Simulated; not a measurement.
# Lu_B in BP: formation energy and charge states

Lu on a B site (Lu_B) in BP (F4̄3m), in a supercell of 54 atoms, by r²SCAN. Formation energies are given with chemical potentials of the pure elements. For B that is the B-rich limit. Other conditions shift all charge states alike, by an amount that depends on the compounds of Lu too. The solid line is the lowest formation energy, dotted lines continue each charge state, and the slope is the charge.

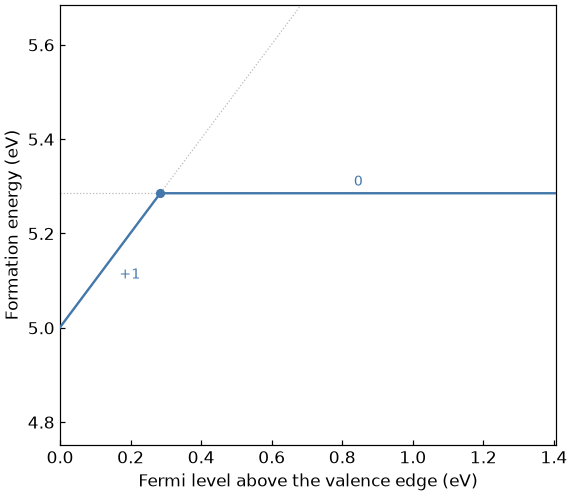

From the valence edge to the conduction edge the lowest charge state goes +1 → 0. The transition level is ε(+1/0) = 0.28 eV, counted from the valence edge.

Charge states from +1 to −1 were run. In charge state −1 carriers would sit in a band of the host, so it is left out. The corrections for finite cell size reach 0.73 eV. The gap is 1.41 eV in r²SCAN, as a rule still less than the measured one. Lu is taken from the pure element. If one of its compounds is more stable under these conditions, the defect costs more, by the same amount in every charge state.

Unless a measurement is named, the values are calculated.

Measured cost of this study's runs, whether or not they are used above, all on 4 threads of Arm Neoverse V1, shared host:

| run | level | formula | atoms | charge | k-mesh | cutoff | runs | wall time |
| --- | --- | --- | --- | --- | --- | --- | --- | --- |
| relaxation of atoms | r2SCAN, spin-polarised | LuB26P27 | 54 | -1 | 2×2×2 | 500 eV | 1 | 13 min |
| relaxation of atoms | r2SCAN | LuB26P27 | 54 | 0 | 2×2×2 | 500 eV | 1 | 6.5 min |
| relaxation of atoms | r2SCAN, spin-polarised | LuB26P27 | 54 | +1 | 2×2×2 | 500 eV | 1 | 16 min |
| relaxation of atoms | r2SCAN | BP | 2 | 0 | 6×6×6 | 500 eV | 1 | 1.2 s |
| SCF and fields at the nuclei, from a saved state | r2SCAN, spin-polarised | LuB26P27 | 54 | -1 | 2×2×2 | 500 eV | 1 | 66 s |
| SCF, from a saved state | r2SCAN | LuB26P27 | 54 | 0 | 2×2×2 | 500 eV | 3 | 29 to 45 s each |
| SCF and fields at the nuclei, from a saved state | r2SCAN, spin-polarised | LuB26P27 | 54 | +1 | 2×2×2 | 500 eV | 1 | 59 s |
| SCF and bands | r2SCAN | BP | 2 | 0 | 6×6×6 | 500 eV | 1 | 2 s |
| place-levels (post-processing) | r2SCAN | LuB26P27 | 54 | 0 | – | – | 1 | 0.34 s |

Each time is that of one step. Some steps read the files of earlier runs, which need not all be listed here.
